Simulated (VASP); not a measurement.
# Band-edge properties of TlBr, part 7 of 7

Wanted: where the band edges of TlBr lie, how heavy the carriers are and how strain moves the gap. The start is a computed cell from the Materials Project.

VASP 6.6.1, plane waves and PAW; the level of theory is named at each step.

So far. Step 16 (Bands of the strained cell, strain along x 0.5 %): The run ends at a pressure of -2.44 GPa.

## Step 17: Deformation of the gap

This step: gap under strain, LDA; plane waves and PAW (VASP 6.6.1).

The slopes are differences of the gaps above.

Derived from the runs above.

Linear strain along the axis, or along all three; slopes differ where strain splits an edge or moves it to another point. Gap under strain:

```
     strain  gap at -0.5 % (eV)  gap unstrained (eV)  gap at +0.5 % (eV)  slope under compression (eV per unit strain)  slope under tension (eV per unit strain)
hydrostatic               1.878                 1.93               1.979                                         10.36                                       9.9
    along x               1.912                 1.93               1.946                                          3.48                                      3.28
```

## Step 18: Orbitals for bands with HSE06

This step: PBE; plane waves and PAW (Tl_d, Br) (VASP 6.6.1).

The hybrid starts from PBE orbitals, which saves many expensive cycles.

The input, INCAR:

```
SYSTEM = TlBr
PREC = Accurate
ENCUT = 400
EDIFF = 1E-05
NELM = 100
ISMEAR = 0
SIGMA = 0.02
LREAL = .FALSE.
ALGO = Normal
GGA = PE
NBANDS = 16
LORBIT = 11
LWAVE = .TRUE.
LCHARG = .FALSE.
KPAR = 4
```

The input, POSCAR:

```
TlBr
1.0
    0.0000000000      3.3420420000      3.3420420000
    3.3420420000      0.0000000000      3.3420420000
    3.3420420000      3.3420420000      0.0000000000
Tl Br
1 1
Direct
    0.0000000000      0.0000000000      0.0000000000
    0.5000000000      0.5000000000      0.5000000000
```

The input, KPOINTS:

```
Automatic mesh
0
Gamma
4 4 4
0 0 0
```

Potentials, in the order of the species: Tl_d and Br (LDA family, release 64).

On the command line:

```console
mpirun -np 4 vasp_std
```

The log of the run:

```text
[banner, memory and clock lines left out]
running    4 mpi-ranks, on    1 nodes
 distrk:  each k-point on    1 cores,    4 groups
 distr:  one band on    1 cores,    1 groups

 POSCAR found type information on POSCAR TlBr
 POSCAR found :  2 types and       2 ions
|                                                                             |
|               ----> ADVICE to this user running VASP <----                  |
|                                                                             |
|     You enforced a specific xc type in the INCAR file but a different       |
|     [... a line on the potential file left out ...]
|     I HOPE YOU KNOW WHAT YOU ARE DOING!                                     |
|                                                                             |

 LDA part: xc-table for (Slater+PW92), standard interpolation
 POSCAR, INCAR and KPOINTS ok, starting setup
 FFT: planning ... GRIDC
 FFT: planning ... GRID_SOFT
 FFT: planning ... GRID
 WAVECAR not read
 entering main loop
       N       E                     dE             d eps       ncg     rms          rms(c)
DAV:   1     0.712635027094E+02    0.71264E+02   -0.87997E+03   272   0.862E+02
DAV:   2    -0.325126955390E+01   -0.74515E+02   -0.73052E+02   312   0.181E+02
DAV:   3    -0.583497365107E+01   -0.25837E+01   -0.25803E+01   312   0.311E+01
DAV:   4    -0.585072117129E+01   -0.15748E-01   -0.15747E-01   360   0.288E+00
DAV:   5    -0.585091219023E+01   -0.19102E-03   -0.19102E-03   280   0.289E-01    0.323E+00
DAV:   6    -0.562779932469E+01    0.22311E+00   -0.41423E-01   264   0.260E+00    0.195E+00
DAV:   7    -0.560994572044E+01    0.17854E-01   -0.14669E-01   296   0.167E+00    0.857E-01
DAV:   8    -0.561425320811E+01   -0.43075E-02   -0.18757E-02   280   0.809E-01    0.149E-01
DAV:   9    -0.561427645706E+01   -0.23249E-04   -0.50636E-03   312   0.327E-01    0.698E-02
DAV:  10    -0.561432777167E+01   -0.51315E-04   -0.80673E-04   320   0.133E-01    0.197E-02
DAV:  11    -0.561436663235E+01   -0.38861E-04   -0.73867E-05   304   0.490E-02    0.111E-02
DAV:  12    -0.561437145222E+01   -0.48199E-05   -0.86566E-06   264   0.181E-02
   1 F= -.56143715E+01 E0= -.56143715E+01  d E =-.514172E-11
 writing wavefunctions
```

Elapsed: 4.4 s, on 4 MPI ranks of AMD EPYC 7R43, shared host; peak memory 0.56 GiB; 15 s of CPU time.

OUTCAR, selected parts (step 18):

```text
   k-points           NKPTS =      8   k-points in BZ     NKDIM =      8   number of bands    NBANDS=     16

   NELECT =      20.0000    total number of electrons

 E-fermi :   1.5270

 k-point     1 :       0.0000    0.0000    0.0000
  band No.  band energies     occupation
    ...
      6      -8.6074      2.00000
      7      -2.7267      2.00000
      8      -0.1638      2.00000
      9      -0.1638      2.00000
     10      -0.1638      2.00000
     11       7.6232      0.00000
     12       7.6232      0.00000
     13       7.6232      0.00000
     14       9.5961      0.00000
     15       9.5961      0.00000
    ...

  Total        0.3054128      0.3054128      0.3054128      0.0000000      0.0000000      0.0000000
  in kB        6.5543866      6.5543866      6.5543866      0.0000000      0.0000000      0.0000000
  external PRESSURE =       6.5543866 kB  Pullay stress =       0.0000000 kB

 POSITION                                       TOTAL-FORCE (eV/Angst)
 -----------------------------------------------------------------------------------
      0.00000      0.00000      0.00000        -0.000000      0.000000     -0.000000
      3.34204      3.34204      3.34204         0.000000     -0.000000      0.000000
 -----------------------------------------------------------------------------------
    total drift:                                0.000000     -0.000000     -0.000000

  FREE ENERGIE OF THE ION-ELECTRON SYSTEM (eV)
  ---------------------------------------------------
  free  energy   TOTEN  =        -5.6143714522 eV

  energy  without entropy=       -5.6143714522  energy(sigma->0) =       -5.61437145

[... 6 parts as in an earlier step ...]

[... 10 further parts left out ...]
```

The PAW data sets were made with LDA, a small mismatch for this functional.

A gap read on the k-mesh alone can miss the band edges.

Numbers from this step:

```yaml
bands: 16
irreducible_k_points: 8
symmetry_operations: 48
free_energy_toten: -5.614 eV
fermi_energy: 1.527 eV
pressure: 0.6554 GPa
gap_on_the_k_mesh: 2.179 eV
least_direct_gap_on_the_k_mesh: 2.179 eV
```

At this level the gap is 2.18 eV on the k-mesh of the self-consistent run, which can miss the band edges.

## Step 19: Bands with HSE06

This step: HSE06; plane waves and PAW (Tl_d, Br) (VASP 6.6.1).

A quarter of screened exact exchange corrects much of the semilocal gap error; its cost forces a coarser mesh.

The input, INCAR:

```
SYSTEM = TlBr
PREC = Accurate
ENCUT = 400
EDIFF = 1E-06
NELM = 100
ISMEAR = 0
SIGMA = 0.02
LREAL = .FALSE.
ALGO = Normal
LHFCALC = .TRUE.
AEXX = 0.25
GGA = PE
HFSCREEN = 0.2
LASPH = .TRUE.
NBANDS = 16
PRECFOCK = Fast
LORBIT = 11
LWAVE = .FALSE.
LCHARG = .FALSE.
KPAR = 4
ISIF = 2
```

POSCAR is that of step 18.

KPOINTS is that of step 18.

The input, KPOINTS_OPT:

```
Line mode
8
Line-mode
Reciprocal
  0.00000000   0.00000000   0.00000000 GAMMA
  0.50000000   0.00000000   0.50000000 X

  0.50000000   0.00000000   0.50000000 X
  0.50000000   0.25000000   0.75000000 W

  0.50000000   0.25000000   0.75000000 W
  0.37500000   0.37500000   0.75000000 K

  0.37500000   0.37500000   0.75000000 K
  0.00000000   0.00000000   0.00000000 GAMMA

  0.00000000   0.00000000   0.00000000 GAMMA
  0.50000000   0.50000000   0.50000000 L

  0.50000000   0.50000000   0.50000000 L
  0.62500000   0.25000000   0.62500000 U

  0.62500000   0.25000000   0.62500000 U
  0.50000000   0.25000000   0.75000000 W

  0.50000000   0.25000000   0.75000000 W
  0.50000000   0.50000000   0.50000000 L

  0.50000000   0.50000000   0.50000000 L
  0.37500000   0.37500000   0.75000000 K

  0.62500000   0.25000000   0.62500000 U
  0.50000000   0.00000000   0.50000000 X
```

The run starts from files that an earlier step left in the folder.

On the command line:

```console
mpirun -np 4 vasp_std
```

The log of the run:

```text
[banner, memory and clock lines left out]
running    4 mpi-ranks, on    1 nodes
 distrk:  each k-point on    1 cores,    4 groups
 distr:  one band on    1 cores,    1 groups

 POSCAR found type information on POSCAR TlBr
 POSCAR found :  2 types and       2 ions
 [... a notice as in an earlier step ...]

 LDA part: xc-table for (Slater+PW92), standard interpolation
 found WAVECAR, reading the header
 POSCAR, INCAR and KPOINTS ok, starting setup
 FFT: planning ... GRIDC
 FFT: planning ... GRID_SOFT
 FFT: planning ... GRID
 reading WAVECAR
 the WAVECAR file was read successfully
 initial charge from wavefunction
 entering main loop
       N       E                     dE             d eps       ncg     rms          rms(c)
DAV:   1    -0.670989447713E+01   -0.67099E+01   -0.35235E-01   256   0.419E+00    0.886E-01
DAV:   2    -0.671100370997E+01   -0.11092E-02   -0.27575E-02   280   0.834E-01    0.477E-01
DAV:   3    -0.670959056718E+01    0.14131E-02   -0.31057E-03   328   0.386E-01    0.234E-01
DAV:   4    -0.670939417158E+01    0.19640E-03   -0.66625E-04   280   0.167E-01    0.132E-01
DAV:   5    -0.670935921387E+01    0.34958E-04   -0.82394E-05   296   0.626E-02    0.782E-02
DAV:   6    -0.670934473166E+01    0.14482E-04   -0.95761E-06   312   0.249E-02    0.445E-02
DAV:   7    -0.670934015918E+01    0.45725E-05   -0.36748E-06   296   0.143E-02    0.245E-02
DAV:   8    -0.670933920432E+01    0.95486E-06   -0.13630E-06   288   0.832E-03
   1 F= -.67093392E+01 E0= -.67093392E+01  d E =-.150534E-26
 Start KPOINTS_OPT (optional k-point list driver)
k-point batch [1-8\80]
       N       E                     dE             ncg
DAV:   1    -0.267982152606E+03   -0.23913E+04      264
DAV:   2    -0.113079973089E+04   -0.86282E+03      320
DAV:   3    -0.117328102245E+04   -0.42481E+02      304
DAV:   4    -0.117391411470E+04   -0.63309E+00      344
DAV:   5    -0.117391821674E+04   -0.41020E-02      336
DAV:   6    -0.117391826926E+04   -0.52522E-04      320
DAV:   7    -0.117391827043E+04   -0.11637E-05      304
DAV:   8    -0.117391827047E+04   -0.44455E-07      256
[...]
k-point batch [73-80\80]
       N       E                     dE             ncg
DAV:   1    -0.324083480426E+03   -0.46476E+04      272
DAV:   2    -0.115167231821E+04   -0.82759E+03      328
DAV:   3    -0.118917044814E+04   -0.37498E+02      320
DAV:   4    -0.118963865131E+04   -0.46820E+00      352
DAV:   5    -0.118964164025E+04   -0.29889E-02      328
DAV:   6    -0.118964168001E+04   -0.39762E-04      328
DAV:   7    -0.118964168098E+04   -0.96619E-06      312
```

Run time: 11 min. Hardware: 4 MPI ranks; peak memory 1.1 GiB; 45 min of CPU time.

Parts of OUTCAR (step 19):

```text
   k-points           NKPTS =      8   k-points in BZ     NKDIM =     64   number of bands    NBANDS=     16

   NELECT =      20.0000    total number of electrons

  exchange ACFDT corr.  =         0.00000000  see jH, gK, PRB 81, 115126

 E-fermi :   1.0886

 k-point     1 :       0.0000    0.0000    0.0000
  band No.  band energies     occupation
    ...
      6     -10.4379      2.00000
      7      -3.3336      2.00000
      8      -1.0045      2.00000
      9      -1.0045      2.00000
     10      -1.0045      2.00000
     11       8.1567      0.00000
     12       8.1567      0.00000
     13       8.1567      0.00000
     14       9.9717      0.00000
     15       9.9717      0.00000
    ...

  Total        0.2380408      0.2380408      0.2380408      0.0000000     -0.0000000      0.0000000
  in kB        5.1085337      5.1085337      5.1085337      0.0000000     -0.0000000      0.0000000
  external PRESSURE =       5.1085337 kB  Pullay stress =       0.0000000 kB

 POSITION                                       TOTAL-FORCE (eV/Angst)
 -----------------------------------------------------------------------------------
      0.00000      0.00000      0.00000        -0.000000     -0.000000     -0.000000
      3.34204      3.34204      3.34204         0.000000      0.000000      0.000000
 -----------------------------------------------------------------------------------
    total drift:                               -0.000006     -0.000010     -0.000008

  FREE ENERGIE OF THE ION-ELECTRON SYSTEM (eV)
  ---------------------------------------------------
  free  energy   TOTEN  =        -6.7093392043 eV

  energy  without entropy=       -6.7093392043  energy(sigma->0) =       -6.70933920

[... 7 parts as in an earlier step ...]

[... 9 further parts left out ...]
```

The k-mesh is coarse for exact exchange; levels may shift by about 0.1 eV on a finer one.

Numbers from this step:

- SCF cycles: 8
- free energy (TOTEN): -6.709 eV
- Fermi energy: 1.089 eV
- pressure: 0.5109 GPa
- least gap on mesh and path: 2.897 eV
- least direct gap on mesh and path: 2.897 eV
- valence top at k: 0.5, 0.5, 0.5
- least direct gap at k: 0.5, 0.5, 0.5

The electronic bands at the labelled points (eV, zero at the valence-band top; v1 is the highest filled band, c1 the lowest empty one):

```
    point     v4     v3     v2     v1    c1    c2    c3    c4
        Γ  -4.27  -1.95  -1.95  -1.95  7.22  7.22  7.22  9.03
        X  -3.97  -3.34  -2.49  -2.49  6.09  6.63  6.93  6.93
        W  -4.62  -2.93  -2.93  -1.00  4.75  5.90  5.90  9.93
        K  -4.70  -3.11  -2.23  -1.49  4.96  5.94  6.06  8.34
        Γ  -4.27  -1.95  -1.95  -1.95  7.22  7.22  7.22  9.03
        L  -5.52  -1.80  -1.80   0.00  2.90  5.01  5.01  9.81
        U  -4.70  -3.11  -2.23  -1.49  4.96  5.94  6.06  8.34
        W  -4.62  -2.93  -2.93  -1.00  4.75  5.90  5.90  9.93
        L  -5.52  -1.80  -1.80   0.00  2.90  5.01  5.01  9.81
        K  -4.70  -3.11  -2.23  -1.49  4.96  5.94  6.06  8.34
jump to U  -4.70  -3.11  -2.23  -1.49  4.96  5.94  6.06  8.34
        X  -3.97  -3.34  -2.49  -2.49  6.09  6.63  6.93  6.93
```

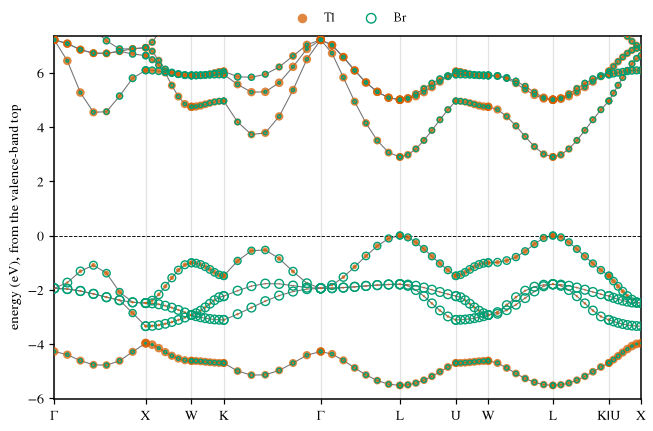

Electronic bands along the path; dots are coloured as in the legend, and their area grows with the weight.

## Step 20: What came out

| Quantity | Value |
| --- | --- |
| gap, LDA | 1.93 eV |
| gap with spin-orbit coupling | 1.75 eV |
| gap, HSE06 without spin-orbit coupling | 2.90 eV |
| electron masses, over edge bands and x, y, z, with spin-orbit coupling | 0.30 to 0.30 electron masses |
| hole masses, over edge bands and x, y, z, with spin-orbit coupling | 0.38 to 0.38 electron masses |
| mean electronic dielectric constant | 5.12 |

In words: In this Fm-3m structure, which need not be the stable phase, the LDA gap is 1.93 eV and direct. Spin-orbit coupling changes the gap by -0.18 eV. HSE06, on a coarser mesh, gives 2.90 eV, 0.97 eV more. The two step lengths give masses within 1 % of each other, so the edges are near parabolic along x, y and z; other directions were not tested. Stretching all axes by 0.5 % moves the gap by +50 meV. Where a small direct gap sets a mass, a semilocal functional that makes the gap too small makes the mass too light; phonons, excitons and temperature are left out.

[Lines on the potential files, build, host, timing and source positions are cut from VASP's logs without a mark.]

[Logs are printed without paths, hosts, clocks, repeated set-up lines and the standing remarks that a program may print on its own settings, such as how far it seeks lower states.]

[Hosts, paths, dates, database ids (printed as entryN), source tags and the programs' standing remarks are cut or masked in the printed files.]

[In band tables of VASP the shares of atoms and orbitals are scaled to a sum of 1 inside the atoms' spheres.]
